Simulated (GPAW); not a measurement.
## Cost against accuracy in the optics of ZnCu

Settings are changed, step by step, from a base run on ZnCu.

Program: GPAW 26.7.0. Level of theory: DFT, RPBE, plane-wave PAW (GPAW data sets), scalar-relativistic, RPA, optical limit. Results are calculated unless marked as measured.

## (1) Set-up

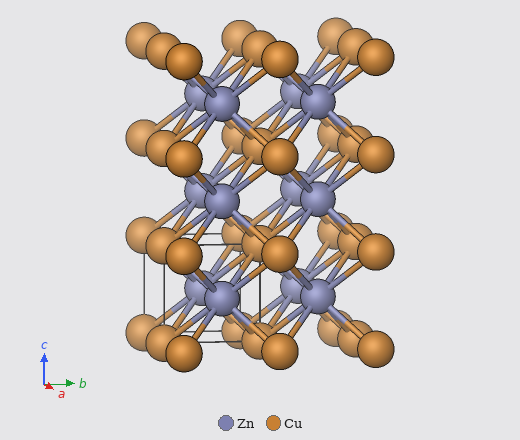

The starting structure, seen slightly off an axis (zinc blue, copper orange). 2×2×3 cells are drawn. Some periodic images of atoms are drawn too.

As a file:

```
Zn Cu
1.0
     2.94500    0.00000    0.00000
     0.00000    2.94500    0.00000
     0.00000    0.00000    2.94500
Zn Cu
1 1
Cartesian
  1.4725 1.4725 1.4725
  0.0000 0.0000 0.0000
```

## (2) Ground state

First the ground state: is it a metal or has it a gap?

This step: DFT, RPBE, plane-wave PAW (GPAW data sets), scalar-relativistic, ground state (GPAW 26.7.0).

gs.py

```python
from ase import Atoms
from ase.dft.bandgap import bandgap
from gpaw import GPAW, PW, FermiDirac

atoms = Atoms(['Zn', 'Cu'],
              cell=[[2.945000000000, 0.000000000000, 0.000000000000],
                    [0.000000000000, 2.945000000000, 0.000000000000],
                    [0.000000000000, 0.000000000000, 2.945000000000]],
              scaled_positions=[[0.500000000000, 0.500000000000, 0.500000000000],
                                [0.000000000000, 0.000000000000, 0.000000000000]],
              pbc=[True, True, True])
atoms.calc = GPAW(mode=PW(450), xc='RPBE', kpts={'size': (8, 8, 8), 'gamma': True},
                  occupations=FermiDirac(0.05), maxiter=150, txt='gs.txt')
print('energy (eV)', atoms.get_potential_energy())
print('Fermi level (eV)', atoms.calc.get_fermi_level())
print('valence electrons', atoms.calc.get_number_of_electrons())
print('gap (eV)', bandgap(atoms.calc, output=None)[0])
print('direct gap (eV)', bandgap(atoms.calc, direct=True, output=None)[0])
atoms.calc.write('gs.gpw')
```

On the command line:

```bash
> OMP_NUM_THREADS=1 python gs.py
```

Numbers of over 12 decimals in the logs are rounded to 6 here.

The program printed:

```text
__  _  _
 | _ |_)|_||  |
 |__||  | ||/\| - 26.7.0

Versions:
  Python: 3.12.14
  ASE:    3.29.0
  Numpy:  2.5.5
  Scipy:  1.18.1
  Libxc:  7.0.0

Input parameters:
  mode=PW(ecut=450.000000),
  kpts=MonkhorstPack(size=(8, 8, 8), gamma=True),
  maxiter=150,
  occupations=Occupations(name='fermi-dirac', width=0.05, fixmagmom=False),
  xc=XC(name='RPBE')

Diagonalizing LCAO Hamiltonian
Converting LCAO to pw mode
[...]
| band index |      eig [eV] | occ [0-2] |
|          0 |        -2.311 |     2.000 |
|        ... |               |           |
|          3 |         0.889 |     2.000 |
|          4 |         0.889 |     2.000 |
[...]
|         16 |        20.410 |     0.000 |
|         17 |        32.729 |     0.000 |

No gap
No difference between direct/indirect transitions

--- standard output ---
energy (eV) -4.094913
Fermi level (eV) 7.785965
valence electrons 23.0
gap (eV) 0.0
direct gap (eV) 0.0
[key lines of the parts left out:]
Converged in 11 steps
Free energy:      -4.097408
dipole moment: (-6.394161, -6.394161, -6.394161)  # |e|*Ang
```

Run time: 7.2 s. Hardware: 1 thread of Arm Neoverse V2, shared host; peak memory 0.13 GiB.

Read-outs, printed or worked out from the files:

| Quantity | Value |
| --- | --- |
| energy | -4.095 eV |
| Fermi energy | 7.786 eV |
| electrons | 23 |

There are states at the Fermi level within the smearing, so the occupations stay smeared and the carriers get a Drude term.

## (3) Bands for the response

At the fixed density, many empty bands are solved on the mesh of the response, since the spectrum sums over them.

This step: DFT, RPBE, plane-wave PAW (GPAW data sets), scalar-relativistic, bands at fixed density (GPAW 26.7.0).

nscf.py

```python
from ase.dft.bandgap import bandgap
from gpaw import GPAW, FermiDirac

calc = GPAW('gs.gpw').fixed_density(kpts={'size': (14, 14, 14), 'gamma': True}, nbands=33, convergence={'bands': 27},
                                    occupations=FermiDirac(0.05), txt='nscf.txt')
print('gap (eV)', bandgap(calc, output=None)[0])
print('direct gap (eV)', bandgap(calc, direct=True, output=None)[0])
print('top band over the Fermi level (eV)', min(calc.get_eigenvalues(kpt=k)[26] for k in range(len(calc.get_ibz_k_points()))) - calc.get_fermi_level())
calc.write('full.gpw', mode='all')
```

On the command line:

```bash
> OMP_NUM_THREADS=1 python nscf.py
```

The program printed:

```text
Diagonalizing LCAO Hamiltonian
Converting LCAO to pw mode
convergence criteria:
- Maximum integral of absolute [eigenst]ate change: 4e-08 eV^2 / valence electron
maximum number of iterations: 150

SCF iterations
|iter     |      energy | eigst |  dens |
|iter:   1||             | +2.70 |       |
|iter:   2||             | +1.26 |       |
|iter:   3||             | +0.17 |       |
[...]
|iter:  10||             | -6.75 |       |
|iter:  11||             | -7.27 |       |
|iter:  12||             | -7.79c|       |
SCF steps: 12
  __  _  _
 | _ |_)|_||  |
 |__||  | ||/\| - 26.7.0

Versions:
  Python: 3.12.14
  ASE:    3.29.0
  Numpy:  2.5.5
  Scipy:  1.18.1
  Libxc:  7.0.0

Input parameters:
  mode=PW(ecut=450.000000),
  convergence={'bands': 27},
  gpts=array([15, 15, 15]),
  kpts=MonkhorstPack(size=(14, 14, 14), gamma=True),
  maxiter=150,
  nbands=33,
  occupations=Occupations(name='fermi-dirac', width=0.05, fixmagmom=False),
  parallel={},
  xc=XC(name='RPBE')

--- standard output ---
gap (eV) 0.0
direct gap (eV) 0.0
top band over the Fermi level (eV) 26.731505
```

The job ended after 37 s (1 thread; peak memory 0.18 GiB).

## (4) Dielectric function, RPA

Local fields let the induced charge screen the field inside the cell, which as a rule lowers ε, most along directions where the density is uneven.

This step: DFT, RPBE, plane-wave PAW (GPAW data sets), scalar-relativistic, RPA, optical limit (GPAW 26.7.0).

df.py

```python
from gpaw.response.df import DielectricFunction

df = DielectricFunction('full.gpw', frequencies={'type': 'nonlinear', 'domega0': 0.03, 'omega2': 8},
                        ecut=50,
                        eta=0.2,
                        nbands=27,
                        rate=0.1,
                        txt='df.txt')
for direction in ['x']:
    df.get_dielectric_function(xc='RPA', direction=direction, filename=f'df_{direction}.csv')
```

On the command line:

```bash
> OMP_NUM_THREADS=1 python df.py
```

The program printed:

```text
Using integrator: PointIntegrator
NonLinearFrequencyDescriptor(from 0.000 to 50.231 eV, 466 points)
Nonperiodic BCs:  [False False False]
Using integrator: PointIntegrator
NonLinearFrequencyDescriptor(from 0.000 to 50.231 eV, 466 points)
Nonperiodic BCs:  [False False False]
Using integrator: PointIntegrator

Calculating chi0 body with:
    Ground state adapter containing:
    Number of spins: 1
    Number of kpoints: 2744
    Number of irreducible kpoints: 120
    Number of completely occupied states: 10
    Number of partially occupied states: 12

[...]
Integral kind: spectral function wings

Calculating drude chi0 with:
    Number of frequency points:466
    Plasma frequency decay rate: 0.1 eV

    Ground state adapter containing:
    Number of spins: 1
    Number of kpoints: 2744
    Number of irreducible kpoints: 120
    Number of completely occupied states: 10
    Number of partially occupied states: 12

Symmetries of q_c:
    Direct symmetries (Uq -> q): 48
    Indirect symmetries (TUq -> q): 0
In total 48 allowed symmetries.

120 groups of equivalent kpoints. 95.626822% reduction.

Integral kind: intraband
Plasma frequency:
[[7.82+0.j 0.  +0.j 0.  +0.j]
 [0.  +0.j 7.82+0.j 0.  +0.j]
 [0.  +0.j 0.  +0.j 7.82+0.j]]
```

The job ended after 6.8 s (1 thread; peak memory 0.24 GiB).

Sum at mesh points, not converged in k. Im ε, E ∥ x against photon energy; read off at these points:

```csv
photon energy (eV),"Im ε, E ∥ x"
1.0,15.4
2.0,3.23
2.7,9.52
3.0,8.91
3.4,11.7
4.0,8.18
5.0,5.10
6.0,3.42
7.0,3.25
8.0,2.21
9.0,1.96
10.0,1.44
11.0,1.31
12.0,1.05
13.0,0.882
14.0,0.777
15.0,0.690
16.0,0.681
17.0,0.630
18.0,0.601
19.0,0.557
```

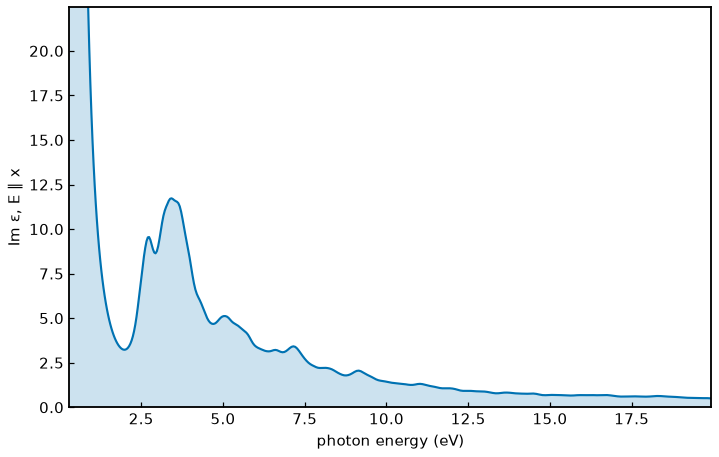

Im ε, E ∥ x against photon energy.

## (5) ALDA kernel

ALDA on top of RPA lets exchange and correlation respond too.

This step: DFT, RPBE, plane-wave PAW (GPAW data sets), scalar-relativistic, linear-response TDDFT with the ALDA kernel, optical limit (GPAW 26.7.0).

df.py, as its differences from that of step 4:

```diff
@@ -9,2 +9,2 @@
 for direction in ['x']:
-    df.get_dielectric_function(xc='RPA', direction=direction, filename=f'df_{direction}.csv')
+    df.get_dielectric_function(xc='ALDA', direction=direction, filename=f'df_{direction}.csv')
```

On the command line:

```bash
> OMP_NUM_THREADS=1 python df.py
```

The program printed:

```text
Using integrator: PointIntegrator
NonLinearFrequencyDescriptor(from 0.000 to 50.231 eV, 466 points)
Nonperiodic BCs:  [False False False]
Using integrator: PointIntegrator
NonLinearFrequencyDescriptor(from 0.000 to 50.231 eV, 466 points)
Nonperiodic BCs:  [False False False]
Using integrator: PointIntegrator

Calculating chi0 body with:
    Ground state adapter containing:
    Number of spins: 1
    Number of kpoints: 2744
    Number of irreducible kpoints: 120
    Number of completely occupied states: 10
    Number of partially occupied states: 12

[...]
Integral kind: spectral function wings

Calculating drude chi0 with:
    Number of frequency points:466
    Plasma frequency decay rate: 0.1 eV

    Ground state adapter containing:
    Number of spins: 1
    Number of kpoints: 2744
    Number of irreducible kpoints: 120
    Number of completely occupied states: 10
    Number of partially occupied states: 12

Symmetries of q_c:
    Direct symmetries (Uq -> q): 48
    Indirect symmetries (TUq -> q): 0
In total 48 allowed symmetries.

120 groups of equivalent kpoints. 95.626822% reduction.

Integral kind: intraband
Plasma frequency:
[[7.82+0.j 0.  +0.j 0.  +0.j]
 [0.  +0.j 7.82+0.j 0.  +0.j]
 [0.  +0.j 0.  +0.j 7.82+0.j]]
```

It took 7.3 s on 1 thread; peak memory 0.37 GiB.

The Im ε has structure finer than the step of the table below, so its rows give means over 2 eV, whole bins alone (the curve runs from 0.305 to 19.9 eV). Peaks (eV: height): base run 3.4: 11.7; ALDA kernel 3.4: 11.8.

The runs together. Table of Im ε by photon energy; means over each step:

```csv
photon energy (eV),base run,ALDA kernel
2,6.50,6.52
4,8.10,8.11
6,3.82,3.80
8,2.39,2.38
10,1.53,1.53
12,1.04,1.05
14,0.776,0.779
16,0.677,0.684
18,0.605,0.613
```

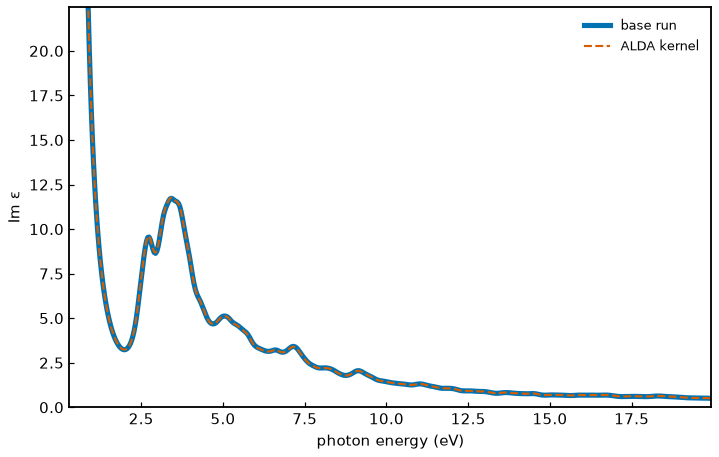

Im ε against photon energy.

## (6) Fewer bands

Against step 4, at the same geometry, the band count changes.

How many empty bands does the window need?

This step: DFT, RPBE, plane-wave PAW (GPAW data sets), scalar-relativistic, RPA, optical limit (GPAW 26.7.0).

df.py

```python
from gpaw.response.df import DielectricFunction

df = DielectricFunction('full.gpw', frequencies={'type': 'nonlinear', 'domega0': 0.03, 'omega2': 8},
                        ecut=50,
                        eta=0.2,
                        nbands=17,
                        rate=0.1,
                        txt='df.txt')
for direction in ['x']:
    df.get_dielectric_function(xc='RPA', direction=direction, filename=f'df_{direction}.csv')
```

On the command line:

```bash
> OMP_NUM_THREADS=1 python df.py
```

The program printed:

```text
Using integrator: PointIntegrator
NonLinearFrequencyDescriptor(from 0.000 to 28.002 eV, 382 points)
Nonperiodic BCs:  [False False False]
Using integrator: PointIntegrator
NonLinearFrequencyDescriptor(from 0.000 to 28.002 eV, 382 points)
Nonperiodic BCs:  [False False False]
Using integrator: PointIntegrator

Calculating chi0 body with:
    Ground state adapter containing:
    Number of spins: 1
    Number of kpoints: 2744
    Number of irreducible kpoints: 120
    Number of completely occupied states: 10
    Number of partially occupied states: 12

[...]
Integral kind: spectral function wings

Calculating drude chi0 with:
    Number of frequency points:382
    Plasma frequency decay rate: 0.1 eV

    Ground state adapter containing:
    Number of spins: 1
    Number of kpoints: 2744
    Number of irreducible kpoints: 120
    Number of completely occupied states: 10
    Number of partially occupied states: 12

Symmetries of q_c:
    Direct symmetries (Uq -> q): 48
    Indirect symmetries (TUq -> q): 0
In total 48 allowed symmetries.

120 groups of equivalent kpoints. 95.626822% reduction.

Integral kind: intraband
Plasma frequency:
[[7.82+0.j 0.  +0.j 0.  +0.j]
 [0.  +0.j 7.82+0.j 0.  +0.j]
 [0.  +0.j 0.  +0.j 7.82+0.j]]
```

It took 5 s on 1 thread; peak memory 0.24 GiB.

The runs together. Im ε against photon energy; read off at these points:

```csv
photon energy (eV),base run,fewer bands
2.0,3.23,3.23
2.7,9.52,9.50
3.4,11.7,11.7
4.0,8.18,8.15
6.0,3.42,3.41
8.0,2.21,2.20
10.0,1.44,1.43
12.0,1.05,1.04
14.0,0.777,-
16.0,0.681,-
18.0,0.601,-
```

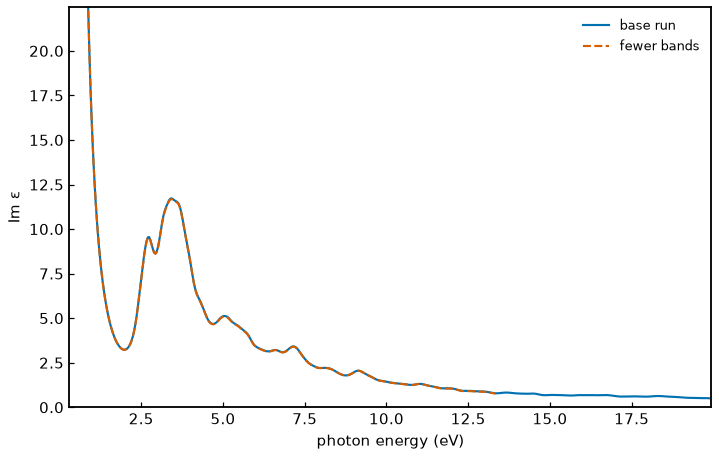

Im ε against photon energy.

## (7) Outcome

**Reading.** The carriers' damping of 0.1 eV is typed, not computed; it shapes the response at the lowest energies. In this version of GPAW the matrix elements of the optical limit are incomplete, which can lower ε − 1 by up to a tenth where first-row anions or d states rule, and shift it by more in d metals. GPAW's carrier term has the form −ωp²/(ω + i·rate)², which damps like twice the rate and fails at low energy, so the curves leave the lowest energies out. In the base run the sum runs over mesh points 0.15 Å⁻¹ apart with no interpolation, so peaks are partly noise of the mesh, and the Drude plasma energy, a sum over the Fermi surface, isn't converged.

[Machine, clock and banner lines and Python warnings are left out of the logs.]

[Logs are printed without paths, hosts, clocks, repeated set-up lines and the standing remarks that a program may print on its own settings, such as how far it seeks lower states.]

[Hosts, paths, dates, database ids (printed as entryN), source tags and the programs' standing remarks are cut or masked in the printed files.]
